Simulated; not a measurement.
## Geometry relaxation, with input and output: W$_{3}$Si

The run: geometry relaxation of W$_{3}$Si (slab, 4 atoms in the cell). Method and program: DFT, PBE, plane waves, PAW, PAW set soft_1, Ueff = 3 eV on W d, no spin polarisation.

The structure derives from an entry of the Crystallography Open Database. The input holds or restrains some coordinates. Forces given for the steps count only the free coordinates. Figures and captions count atoms from 1; the log counts them from 0 in places.

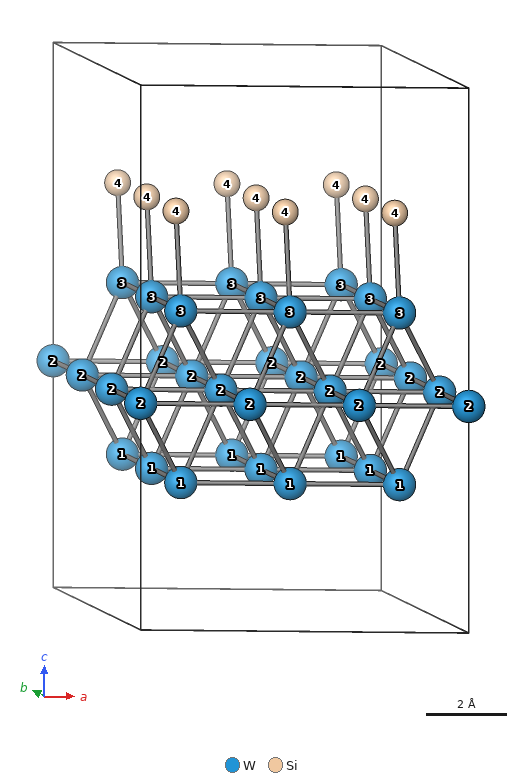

*The starting structure (ball-and-stick view of the 3 × 3 repeat of the cell, with the vacuum cut short, seen slightly off an axis; atoms are numbered from 1 in the order of the input). An atom can appear more than once, as a periodic image.*

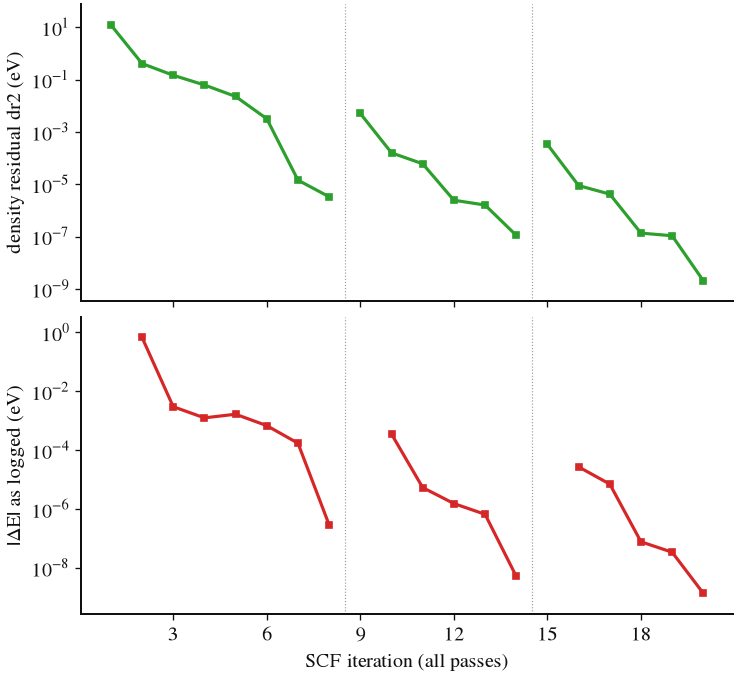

*Convergence of the self-consistent field: density residual dr2 and size of the energy change against the SCF iteration. The dotted lines part the SCF passes of the relaxation: geometry steps, rejected trials and re-solves on a re-selected basis.*

The passes take 8, 6 and 6 iterations.

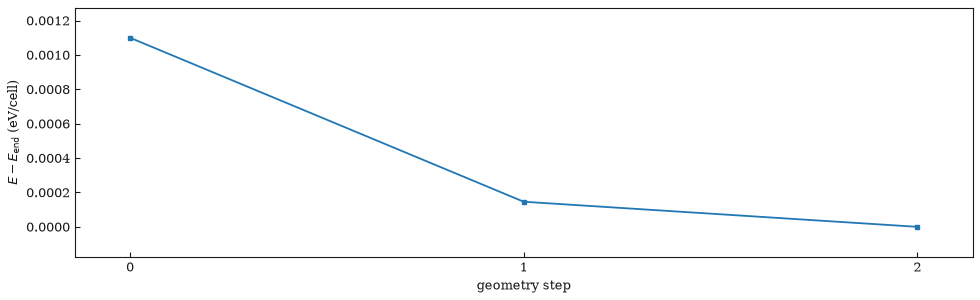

*Progress of the restrained relaxation, step by step (the first geometry is step 0 here and step 1 in the log).*

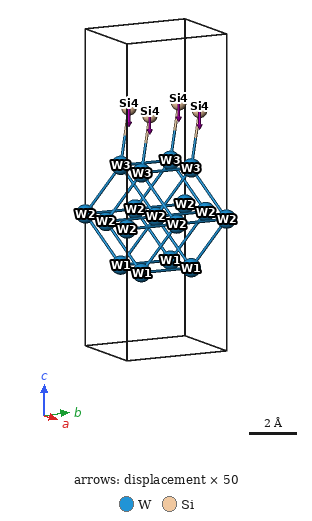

*The starting structure with the displacements as pink arrows, magnified 50 times (ball-and-stick view of the 2 × 2 repeat of the cell, with the vacuum cut short, seen slightly off an axis).*

After 2 geometry steps the energy has fallen by 1.1 meV per cell of the calculation. Largest force component: 0.13 eV/Å at the start, 0.00081 eV/Å at the end. The atom that moves furthest is Si4 (0.017 Å). W stays in place. The cell stays as it was. Among the contacts that change: W3–Si4 2.517 → 2.500 Å. (Atoms are counted from 1 in the order of the input.)

The input that produced these results follows, with the program's output.

Input file:
```yaml
crystal:
  lattice:
    - [2.7571643582, 0.0, 0.0]
    - [-0.9190547861, 2.599479486, 0.0]
    - [0.0, 0.0, 19.8562161274]
  atoms:
    - { symbol: W, position: [0.5, 0.5, 0.2014482505] }
    - { symbol: W, position: [0.0, 0.0, 0.3111437109] }
    - { symbol: W, position: [0.5, 0.5, 0.4208362799] }
    - { symbol: Si, position: [0.5, 0.6666666667, 0.5454634817] }
kpoints:
  mp_grid: { grid: [10, 10, 1], shift: [0.5, 0.5, 0.0] }
hamiltonian:
  xc: pbe
  pseudopotentials: { kind: paw, paw: { folder: soft_1 } }
  hubbard: { sites: [{ species: W, l: d, u_eff: 3.0 }], double_counting: fll }
scf:
  occupations: { method: fermi_dirac, width: 0.1 }
output:
  forces: true
  eigenvalues: true
relax:
  adjacent_minimum: "off"
  f_tol: 0.025
  max_steps: 16
  constraints: [{ sites: [0, 1, 2] }, { sites: [3], fix: xy }]
efield:
  axis: 3
  dipole_correction: true
  ramp_width: 0.04
```

Launched with:
```bash
dft run input.yaml --threads 1 --pin off --max-ram 3072MiB --backend cpu --events-out ev --progress --plain --runs-dir out
```

Output:
```
W: projections on atomic orbitals take those of the free atom [Kr 4d10 4f14] 5s2 5p6 5d4 6s2, of charge +0.00 (hamiltonian.pseudopotentials.projection_atoms); the dataset's partial waves leave at most 6.5e-5 of an orbital's norm unspanned inside its sphere
Si: projections on atomic orbitals take those of the free atom [Ne] 3s2 3p2, of charge +0.00 (hamiltonian.pseudopotentials.projection_atoms); the dataset's partial waves leave at most 4.7e-8 of an orbital's norm unspanned inside its sphere
Engine: dft, aarch64-unknown-linux-gnu
Pseudopotentials: kind: paw
Pseudopotential: W, paw, valence charge 14, recommended cutoff 420 eV (normal), [file]
Pseudopotential: Si, paw, valence charge 4, recommended cutoff 420 eV (normal), [file]
Functional definition: PBE
  parameter kappa = 0.804
  parameter beta = 0.06672455060314922
  exchange = pbe_x(kappa = kappa, mu = beta*pi^2/3)
  correlation = pbe_c(beta = beta)
Crystal: 4 atoms, lattice volume = 142.313 Å³
Basis set: ecut = 420 eV, 2817 PW (Γ), exchange–correlation on 40×40×270 points (8 copies of the dense FFT grid, shifted against one another)
Bands: 28, of which v1, the nominal top of the filled ones, is band 23 counted from 1 (22 counted from 0)
Symmetry: 1 space group operations
Space group: P1 (ITA 1), of the structure as read, at distance tolerance 5.2e-5 Å
k-points: 50 of 100 (time reversal used)
Non-local potential: W, projectors of the file, l = 0: 3, l = 1: 2, l = 2: 2, l = 3: 1
Non-local potential: Si, projectors of the file, l = 0: 2, l = 1: 2, l = 2: 1
PAW form: soft (Blöchl's): semilocal exchange-correlation on the pseudo side does not see the compensation charge
PAW one-centre angular grid: W, 590 points (default); XC on 64 Gauss nodes
PAW one-centre angular grid: Si, 110 points (default); XC on 64 Gauss nodes
Initial density: superposition of atomic densities (neutral atoms: chi_scale 0, normalization atom)
Initial wavefunctions: pseudopotential atomic-orbital guess
Functional: x = pbe(κ = 0.804, μ = 0.2195149727645171), c = pbe(β = 0.06672455060314922)
SCF iter   1: F=—  HF=-31780.495650 eV  |F-HF|=—  |Δ(HF+E_count)|=         —  Δρ=4.10e-2  dr2=1.23e1  ethr=3.10e-3  p=-0.000 e·Å  D=-2.38e-8 V/Å  ΔV_dip=0.00 eV  dr2_dipole=1.65e-3  V_vac-E_F(+/−)=6.78/6.78 eV  ⟨swp⟩=8.2  Hψ=7432  notcnv=0
efield: sawtooth ramp at fractional position 0.8535 (placed from the atoms, in the widest stretch of the axis that holds none; the zero of the levels goes with the place), width 0.0400; the density the first Hamiltonian is built on has a dipole p = -0.000 e·Å; the dipole correction subtracts the counter field D = -2.38e-8 V/Å, which shifts the + side's vacuum level by +0.00 eV against the − side's; the planar-averaged density in the ramp window peaks in size at 2.5e-6 e/Å³
preconditioner: auto → LDOS  [metal: Δε(μ)=0.015 eV  Ē_g=5.163 eV  σ=0.100 eV  W_gap=0.04  n_scr=14 (ndim 8)  ℏωp=14.6 eV  f_vac=0.453  D(μ)=2.47/eV (n_scr^D=10)  β→1.0]
SCF iter   2: F=—  HF=-31779.821769 eV  |F-HF|=—  |Δ(HF+E_count)|=   6.74e-1  Δρ=1.20e-2  dr2=4.10e-1  ethr=3.10e-3  p=0.009 e·Å  D=1.16e-2 V/Å  ΔV_dip=-0.23 eV  dr2_dipole=3.87e-2  V_vac-E_F(+/−)=4.68/4.91 eV  ⟨swp⟩=4.0  Hψ=3539  notcnv=0
SCF iter   3: F=—  HF=-31779.824755 eV  |F-HF|=—  |Δ(HF+E_count)|=   2.99e-3  Δρ=4.09e-3  dr2=1.46e-1  ethr=8.90e-4  p=0.001 e·Å  D=6.59e-4 V/Å  ΔV_dip=-0.01 eV  dr2_dipole=3.92e-2  V_vac-E_F(+/−)=4.66/4.68 eV  ⟨swp⟩=2.1  Hψ=2008  notcnv=0
SCF iter   4: F=—  HF=-31779.823503 eV  |F-HF|=—  |Δ(HF+E_count)|=   1.25e-3  Δρ=2.29e-3  dr2=6.21e-2  ethr=3.17e-4  p=0.002 e·Å  D=2.72e-3 V/Å  ΔV_dip=-0.05 eV  dr2_dipole=8.83e-3  V_vac-E_F(+/−)=4.68/4.73 eV  ⟨swp⟩=2.2  Hψ=1956  notcnv=0
SCF iter   5: F=—  HF=-31779.821846 eV  |F-HF|=—  |Δ(HF+E_count)|=   1.66e-3  Δρ=1.06e-3  dr2=2.26e-2  ethr=1.35e-4  p=0.001 e·Å  D=1.30e-3 V/Å  ΔV_dip=-0.03 eV  dr2_dipole=6.92e-3  V_vac-E_F(+/−)=4.69/4.72 eV  ⟨swp⟩=1.4  Hψ=1538  notcnv=0
SCF iter   6: F=—  HF=-31779.821166 eV  |F-HF|=—  |Δ(HF+E_count)|=   6.80e-4  Δρ=4.70e-4  dr2=3.18e-3  ethr=4.92e-5  p=0.001 e·Å  D=7.91e-4 V/Å  ΔV_dip=-0.02 eV  dr2_dipole=4.38e-4  V_vac-E_F(+/−)=4.69/4.71 eV  ⟨swp⟩=1.7  Hψ=1629  notcnv=0
SCF iter   7: F=—  HF=-31779.820994 eV  |F-HF|=—  |Δ(HF+E_count)|=   1.72e-4  Δρ=8.03e-5  dr2=1.43e-5  ethr=6.91e-6  p=0.000 e·Å  D=4.79e-4 V/Å  ΔV_dip=-0.01 eV  dr2_dipole=1.81e-7  V_vac-E_F(+/−)=4.70/4.71 eV  ⟨swp⟩=1.9  Hψ=1764  notcnv=0
SCF iter   8: F=-31779.820990 eV  HF=-31779.820994 eV  |F-HF|=3.15e-6  |Δ(HF+E_count)|=   2.88e-7  Δρ=2.57e-5  dr2=3.30e-6  ethr=3.12e-8  p=0.000 e·Å  D=5.75e-4 V/Å  ΔV_dip=-0.01 eV  dr2_dipole=6.23e-7  V_vac-E_F(+/−)=4.70/4.71 eV  ⟨swp⟩=10.1  Hψ=7243  notcnv=0
SCF 1 converged in 8 iterations: F = -31779.820990 eV  dr2 = 3.30e-6
  greatest PAW one-centre occupation: 0.999 electrons in one spin orbital (limit 2), on the W atom at site 1 (counted from 0), in its partial waves of l = 0
relax step   1: F+E_penalty+E_count = -31779.82099047 eV  Δ(F+E_penalty+E_count) = +0.000e0 eV  max|allowed force component| = 1.262e-1 eV/Å  Δτ_max = 0.0000 Å  (8 SCF iters, dr2 threshold 1.56e-5 eV, accepted)
Initial density: handed on by an earlier stage of this run
Initial wavefunctions: those handed on with the density
iter 1 solved again at ethr=1.06e-5 eV; its pass at ethr=3.10e-3 eV (dr2=4.88e-3 eV) is discarded
SCF iter   1: F=—  HF=-31779.822302 eV  |F-HF|=—  |Δ(HF+E_count)|=         —  Δρ=8.00e-4  dr2=5.06e-3  ethr=1.06e-5  p=0.000 e·Å  D=5.75e-4 V/Å  ΔV_dip=-0.01 eV  dr2_dipole=1.81e-3  V_vac-E_F(+/−)=4.70/4.71 eV  ⟨swp⟩=2.0  Hψ=4565  notcnv=0
efield: sawtooth ramp at fractional position 0.8535 (handed on by an earlier solve), width 0.0400; the density the first Hamiltonian is built on has a dipole p = 0.000 e·Å; the dipole correction subtracts the counter field D = 5.75e-4 V/Å, which shifts the + side's vacuum level by -0.01 eV against the − side's; the planar-averaged density in the ramp window peaks in size at 8.7e-6 e/Å³
preconditioner: auto → LDOS  [metal: Δε(μ)=0.073 eV  Ē_g=4.944 eV  σ=0.100 eV  W_gap=0.18  n_scr=14 (ndim 8)  ℏωp=14.6 eV  f_vac=0.464  D(μ)=2.05/eV (n_scr^D=10)  β→1.0]
SCF iter   2: F=—  HF=-31779.821950 eV  |F-HF|=—  |Δ(HF+E_count)|=   3.52e-4  Δρ=2.55e-4  dr2=1.58e-4  ethr=1.06e-5  p=-0.000 e·Å  D=-5.77e-4 V/Å  ΔV_dip=0.01 eV  dr2_dipole=1.29e-5  V_vac-E_F(+/−)=4.72/4.71 eV  ⟨swp⟩=1.4  Hψ=1457  notcnv=0
SCF iter   3: F=—  HF=-31779.821945 eV  |F-HF|=—  |Δ(HF+E_count)|=   5.34e-6  Δρ=9.94e-5  dr2=6.03e-5  ethr=3.43e-7  p=-0.001 e·Å  D=-7.73e-4 V/Å  ΔV_dip=0.02 eV  dr2_dipole=9.29e-6  V_vac-E_F(+/−)=4.72/4.70 eV  ⟨swp⟩=2.9  Hψ=2916  notcnv=0
SCF iter   4: F=—  HF=-31779.821943 eV  |F-HF|=—  |Δ(HF+E_count)|=   1.53e-6  Δρ=2.90e-5  dr2=2.44e-6  ethr=1.31e-7  p=-0.001 e·Å  D=-8.14e-4 V/Å  ΔV_dip=0.02 eV  dr2_dipole=6.11e-7  V_vac-E_F(+/−)=4.72/4.70 eV  ⟨swp⟩=1.3  Hψ=1452  notcnv=0
SCF iter   5: F=—  HF=-31779.821944 eV  |F-HF|=—  |Δ(HF+E_count)|=   6.59e-7  Δρ=1.11e-5  dr2=1.60e-6  ethr=2.16e-9  p=-0.001 e·Å  D=-8.16e-4 V/Å  ΔV_dip=0.02 eV  dr2_dipole=6.50e-7  V_vac-E_F(+/−)=4.72/4.70 eV  ⟨swp⟩=7.9  Hψ=6656  notcnv=0
SCF iter   6: F=-31779.821944 eV  HF=-31779.821944 eV  |F-HF|=1.45e-7  |Δ(HF+E_count)|=   5.15e-9  Δρ=3.20e-6  dr2=1.11e-7  ethr=2.16e-9  p=-0.001 e·Å  D=-8.22e-4 V/Å  ΔV_dip=0.02 eV  dr2_dipole=4.52e-8  V_vac-E_F(+/−)=4.72/4.70 eV  ⟨swp⟩=3.0  Hψ=4404  notcnv=0
SCF 2 converged in 6 iterations: F = -31779.821944 eV  dr2 = 1.11e-7
relax step   2: F+E_penalty+E_count = -31779.82194389 eV  Δ(F+E_penalty+E_count) = -9.534e-4 eV  max|allowed force component| = 4.735e-2 eV/Å  Δτ_max = 0.0234 Å  (6 SCF iters, dr2 threshold 9.95e-7 eV, accepted)
SCF iter   1: F=—  HF=-31779.822124 eV  |F-HF|=—  |Δ(HF+E_count)|=         —  Δρ=2.09e-4  dr2=3.31e-4  ethr=7.42e-6  p=-0.001 e·Å  D=-8.22e-4 V/Å  ΔV_dip=0.02 eV  dr2_dipole=1.17e-4  V_vac-E_F(+/−)=4.72/4.70 eV  ⟨swp⟩=2.0  Hψ=2719  notcnv=0
efield: sawtooth ramp at fractional position 0.8535 (handed on by an earlier solve), width 0.0400; the density the first Hamiltonian is built on has a dipole p = -0.001 e·Å; the dipole correction subtracts the counter field D = -8.22e-4 V/Å, which shifts the + side's vacuum level by +0.02 eV against the − side's; the planar-averaged density in the ramp window peaks in size at 8.7e-6 e/Å³
preconditioner: auto → LDOS  [metal: Δε(μ)=0.071 eV  Ē_g=4.941 eV  σ=0.100 eV  W_gap=0.17  n_scr=14 (ndim 8)  ℏωp=14.6 eV  f_vac=0.463  D(μ)=2.06/eV (n_scr^D=10)  β→1.0]
SCF iter   2: F=—  HF=-31779.822097 eV  |F-HF|=—  |Δ(HF+E_count)|=   2.70e-5  Δρ=6.22e-5  dr2=8.86e-6  ethr=7.19e-7  p=-0.000 e·Å  D=-5.45e-4 V/Å  ΔV_dip=0.01 eV  dr2_dipole=6.68e-7  V_vac-E_F(+/−)=4.72/4.70 eV  ⟨swp⟩=2.0  Hψ=2204  notcnv=0
SCF iter   3: F=—  HF=-31779.822090 eV  |F-HF|=—  |Δ(HF+E_count)|=   7.00e-6  Δρ=2.49e-5  dr2=4.18e-6  ethr=1.93e-8  p=-0.000 e·Å  D=-4.65e-4 V/Å  ΔV_dip=0.01 eV  dr2_dipole=6.21e-7  V_vac-E_F(+/−)=4.71/4.71 eV  ⟨swp⟩=2.8  Hψ=2730  notcnv=0
SCF iter   4: F=—  HF=-31779.822090 eV  |F-HF|=—  |Δ(HF+E_count)|=   7.68e-8  Δρ=7.20e-6  dr2=1.35e-7  ethr=9.08e-9  p=-0.000 e·Å  D=-4.62e-4 V/Å  ΔV_dip=0.01 eV  dr2_dipole=4.24e-8  V_vac-E_F(+/−)=4.71/4.71 eV  ⟨swp⟩=1.5  Hψ=1560  notcnv=0
SCF iter   5: F=—  HF=-31779.822090 eV  |F-HF|=—  |Δ(HF+E_count)|=   3.39e-8  Δρ=2.68e-6  dr2=1.07e-7  ethr=2.17e-10  p=-0.000 e·Å  D=-4.66e-4 V/Å  ΔV_dip=0.01 eV  dr2_dipole=4.82e-8  V_vac-E_F(+/−)=4.71/4.71 eV  ⟨swp⟩=6.6  Hψ=6055  notcnv=0
SCF iter   6: F=-31779.822090 eV  HF=-31779.822090 eV  |F-HF|=2.69e-9  |Δ(HF+E_count)|=   1.36e-9  Δρ=7.00e-7  dr2=2.04e-9  ethr=2.17e-10  p=-0.000 e·Å  D=-4.64e-4 V/Å  ΔV_dip=0.01 eV  dr2_dipole=7.70e-10  V_vac-E_F(+/−)=4.71/4.71 eV  ⟨swp⟩=3.1  Hψ=3429  notcnv=0
SCF 3 converged in 6 iterations: F = -31779.822090 eV  dr2 = 2.04e-9
relax step   3: F+E_penalty+E_count = -31779.82208976 eV  Δ(F+E_penalty+E_count) = -1.459e-4 eV  max|allowed force component| = 8.125e-4 eV/Å  Δτ_max = 0.0061 Å  (6 SCF iters, accepted)
SCF converged after 6 iterations
Free energy (F): -31779.822090 eV
Harris-Foulkes:  -31779.822090 eV  (|F-HF|=2.69e-9)
Internal energy: -31779.752166 eV  (E = F + TS)
E sigma→0 (E₀):  -31779.787128 eV
Entropy (-TS):   -0.069924 eV (-17.481 meV/atom)
Fermi energy:    5.942386 eV
Dipole field:    D = -0.000419 V/Å  (p = -0.000330 e·Å, saw-weighted, corrected)
Work function:   Φ+ = 4.7145 eV   Φ− = 4.7060 eV
Levels:          The Fermi level and band energies are counted from a zero that moves with the ramp; work functions are not
--- Per-component energies (eV) ---
  E_band       = -928.554777
  E_kinetic    = 1299.886764
  E_local      = -36130.911385  (includes V_loc(G=0)·N_el)
  E_nonlocal   = -53.035437
  E_hartree    = 17590.813967
  E_xc         = -855.985460
  E_vxc        = -736.886366  (∫ρ·V_xc dr)
  E_hubbard    = 10.830762  (on-site DFT+U / exact-exchange correction)
  E_vhub       = -0.801077  (the Hubbard potential's part of the band-sum identity)
  E_paw        = -26244.347510  (= ΣΔE_a)
  E_vpaw       = -488.414392  (= ΣTr[D̂ρ^β])
  E_aug_tail   = 0.000489  (compensation charges beyond the density's cutoff)
  E_efield     = 0.000000  (sawtooth field / dipole correction)
  E_vefield    = -0.016094  (∫n·V_field dr)
  E_ewald      = 12602.995643
  E_smearing   = -0.069924  (= −TS)
  E_closure    = -0.000000  (closes the sum)
  Σ components = -31779.822090   (vs F -31779.822090, Δ=0.00e0)
--- Forces (eV/Å), atoms counted from 1 ---
  atom   1  W      0.01218368     0.02049592     0.07693102
  atom   2  W      0.02635591    -0.09307351    -0.87708342
  atom   3  W      0.20046148    -0.44837942     0.79933520
  atom   4  Si    -0.23900312     0.52095903     0.00081248
  max |Σ_I F_I| component: 4.72e-6 eV/Å
--- Band table (eV; the first three rows and the last of 50) ---
  k-point 0: bands = ["-68.0349", "-67.9597", "-67.8420", "-32.7605", "-32.3050", "-31.9965", "-31.8278", "-31.7405", "-31.6627", "-31.6369", "-31.6173", "-31.5789", "-4.6316", "-2.4091", "-0.4438", "0.1803", "2.4849", "2.6933", "3.4652", "4.3760", "4.3959", "4.7302", "5.5278", "5.9066", "7.8174", "8.2268", "8.2516", "8.3861"]
  k-point 1: bands = ["-68.0174", "-67.9525", "-67.8320", "-32.7059", "-32.3941", "-32.0244", "-31.9550", "-31.8374", "-31.7548", "-31.6991", "-31.6395", "-31.6205", "-4.1363", "-1.6987", "0.2108", "0.8984", "2.5227", "2.8689", "3.4594", "3.8214", "4.1548", "4.7239", "5.1911", "6.0582", "7.7155", "8.1174", "8.2801", "8.4654"]
  k-point 2: bands = ["-67.9898", "-67.9413", "-67.8162", "-32.6491", "-32.5392", "-32.1802", "-32.1293", "-31.9927", "-31.8226", "-31.7817", "-31.6627", "-31.6115", "-3.2509", "-0.6744", "0.8131", "1.5006", "2.7766", "3.1093", "3.4731", "3.7776", "4.0058", "4.3721", "5.0452", "6.8615", "7.2110", "7.6269", "8.3176", "8.6835"]
  k-point 49: bands = ["-67.9496", "-67.9263", "-67.7931", "-32.8433", "-32.7117", "-32.5158", "-32.2634", "-32.0672", "-31.9557", "-31.7376", "-31.6772", "-31.5964", "-1.1486", "0.2668", "0.7192", "1.6534", "1.9992", "2.7515", "2.8273", "3.7220", "4.0009", "5.5319", "6.0569", "6.7171", "7.8145", "8.0980", "8.3491", "8.7359"]
Occupation matrices written to [file]
--- Relaxed structure (3 steps of the walk, 3 accepted, 0 SCFs on fresh bases) ---
  F+E_penalty+E_count = -31779.82208976 eV   max|allowed force component| = 8.125e-4 eV/Å
  atoms:
    - { symbol: W, position: [0.5, 0.5, 0.2014482505] }
    - { symbol: W, position: [0.0, 0.0, 0.3111437109] }
    - { symbol: W, position: [0.5, 0.5, 0.4208362799] }
    - { symbol: Si, position: [0.49999999999999994, 0.6666666667, 0.5445919962226398] }
```

Trajectory as extended XYZ (Å, eV, eV/Å), 3 frames, from step=1 to step=3:
```
4
Lattice="2.7572 0.0000 0.0000 -0.9191 2.5995 0.0000 0.0000 0.0000 19.8562" Properties=species:S:1:pos:R:3:forces:R:3 step=1 energy=-31779.82099
W     0.9191    1.2997    4.0000    0.0119   0.0199   0.0731
W     0.0000    0.0000    6.1781    0.0268  -0.0918  -0.8620
W     0.9191    1.2997    8.3562    0.1886  -0.4199   0.9155
Si    0.7659    1.7330   10.8308   -0.2272   0.4919  -0.1262
4
Lattice="2.7572 0.0000 0.0000 -0.9191 2.5995 0.0000 0.0000 0.0000 19.8562" Properties=species:S:1:pos:R:3:forces:R:3 step=2 energy=-31779.82194
W     0.9191    1.2997    4.0000    0.0123   0.0207   0.0783
W     0.0000    0.0000    6.1781    0.0262  -0.0935  -0.8822
W     0.9191    1.2997    8.3562    0.2048  -0.4588   0.7565
Si    0.7659    1.7330   10.8075   -0.2433   0.5316   0.0474
4
Lattice="2.7572 0.0000 0.0000 -0.9191 2.5995 0.0000 0.0000 0.0000 19.8562" Properties=species:S:1:pos:R:3:forces:R:3 step=3 energy=-31779.82209
W     0.9191    1.2997    4.0000    0.0122   0.0205   0.0769
W     0.0000    0.0000    6.1781    0.0264  -0.0931  -0.8771
W     0.9191    1.2997    8.3562    0.2005  -0.4484   0.7993
Si    0.7659    1.7330   10.8135   -0.2390   0.5210   0.0008
```

Results in brief:

```csv
quantity,value
outcome,converged under the restraints of the input
electrons treated,46
free energy,−31779.8221 eV
Fermi energy,5.942 eV
gap on the k-point mesh,none (metallic)
final volume,142.31 Å³
"largest force (length of the vector) at the end, held atoms and coordinates included",0.938 eV/Å
hardware,"1 thread of Arm Neoverse V2, 24 GiB of memory available, shared host"
wall time,55 s
peak memory,0.51 GiB
```

Settings chosen away from the usual ones: scf.occupations.method set to fermi_dirac (from gaussian); kpoints.mp_grid.shift set to [0.5, 0.5, 0.0]; hamiltonian.hubbard set to {"sites": [{"species": "W", "l": "d", "u_eff": 3.0}], "double_counting": "fll"}; basis.ecutwfc removed. Spin–orbit coupling is left out, which matters for W.
